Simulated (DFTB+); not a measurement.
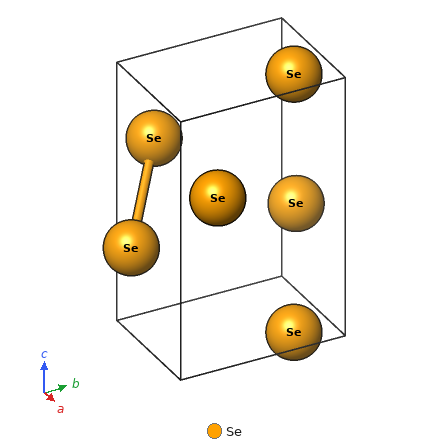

System: Se, space group P3_121 (No. 152). The picture shows the conventional cell.

The given structure:
```cif
data_structure
_symmetry_space_group_name_H-M 'P 1'
_symmetry_Int_Tables_number 1
_cell_length_a 4.3662
_cell_length_b 4.3662
_cell_length_c 4.9536
_cell_angle_alpha 90.000
_cell_angle_beta 90.000
_cell_angle_gamma 120.000
_cell_volume 81.78
loop_
_atom_site_label
_atom_site_type_symbol
_atom_site_fract_x
_atom_site_fract_y
_atom_site_fract_z
_atom_site_occupancy
Se1 Se 0.77460 0.77460 0.00000 1
Se2 Se 0.00000 0.22540 0.66667 1
Se3 Se 0.22540 0.00000 0.33333 1
```

How it was computed, with DFTB+ 25.1: tight-binding or semiempirical theory, no spin polarisation; energies at scaled volumes of the given cell, shape and fractions fixed, counted from the fit's minimum, third-order Birch-Murnaghan fit. Level: GFN2-xTB.

k mesh 3×3×5; occupations Fermi–Dirac; smearing width 0.05 eV; potentials the method's own minimal valence basis; program settings supercell 2,2,1, atoms in supercell 12.

Predict the energy against volume. The volume takes the values 25.63, 26.17, 26.72, 27.26, 27.81, 28.35, 28.90 Å³/atom.

A third-order Birch–Murnaghan fit gives V0 = 27.13 Å³/atom, B0 = 49.5 GPa and B′ = 4.3. The energy is 14.25 meV/atom at volume 25.63 Å³/atom and 15.91 meV/atom at 28.90 Å³/atom; the lowest computed point is at volume 27.26 Å³/atom (0.14 meV/atom).

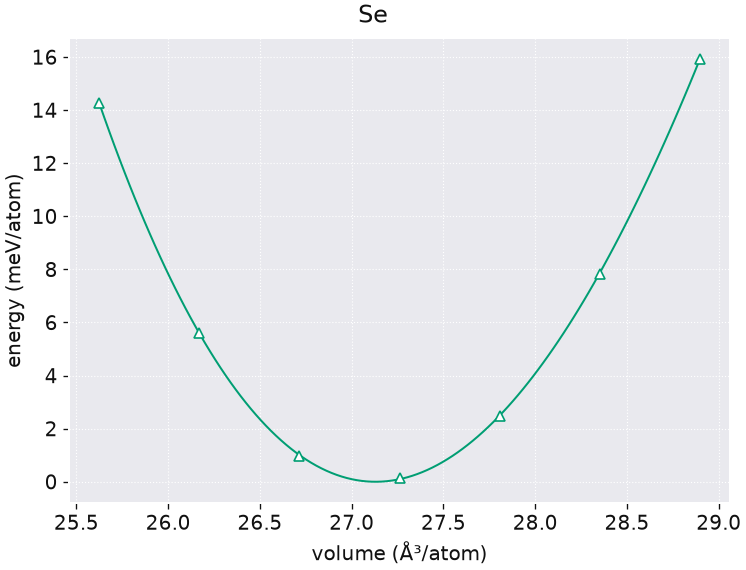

Keep in mind: older periodic electrostatics; periodic multipoles; shape and atomic fractions are frozen while scaling, which makes layered, chain and framework solids too stiff.

Timing: 8 timed runs behind this took 3.3 to 25 s of wall time each (median 3.6 s), on one thread of Intel Xeon Platinum 8259CL (Skylake/Cascade Lake). Launch command: `dftb+ > dftb.out`. The hosts were shared, so the times are rough.
